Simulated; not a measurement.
# Relaxation around Ti on the Ca site in CaO

Ti on the Ca site in CaO, a crystal with space group Fm3̄m: neutral, in a supercell of 54 atoms whose total spin moment was set to 2 μB. The atoms were relaxed with r²SCAN.

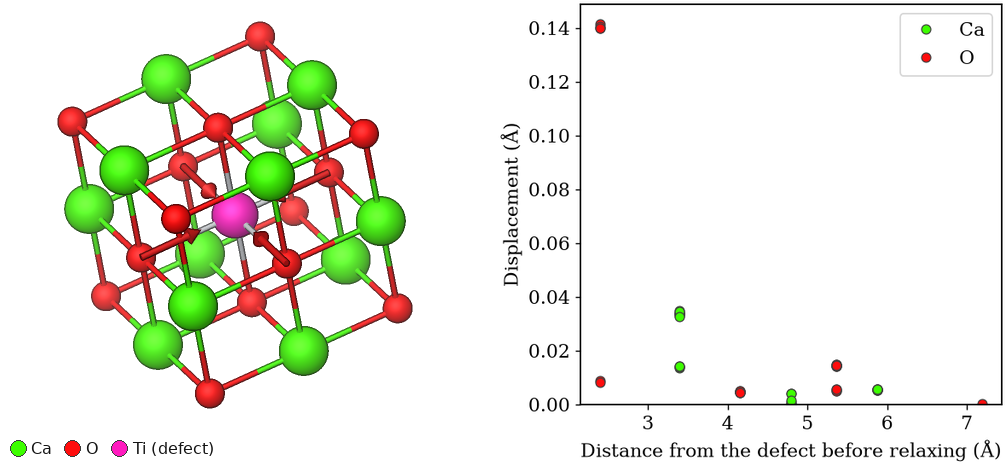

Left: the surroundings of the defect before relaxing, with arrows 11 times as long as the displacements. Right: how far each other atom moves.

The nearest neighbours of the Ti atom are six O. Their distance from it shrinks from 2.40 to 2.30 Å on average. They don't all do so alike: afterwards they lie between 2.26 and 2.39 Å away. The largest displacement of another atom is 0.14 Å; beyond 5.1 Å, half the shortest distance between a defect and its periodic image, no atom moves by more than 0.02 Å.

Measured cost: 3.8 min on 4 threads of Intel Xeon Platinum 8559C (Emerald Rapids), shared host (relaxation of atoms, r2SCAN, spin-polarised, Ca26TiO27, 54 atoms, k-mesh 1×1×1, cutoff 500 eV).
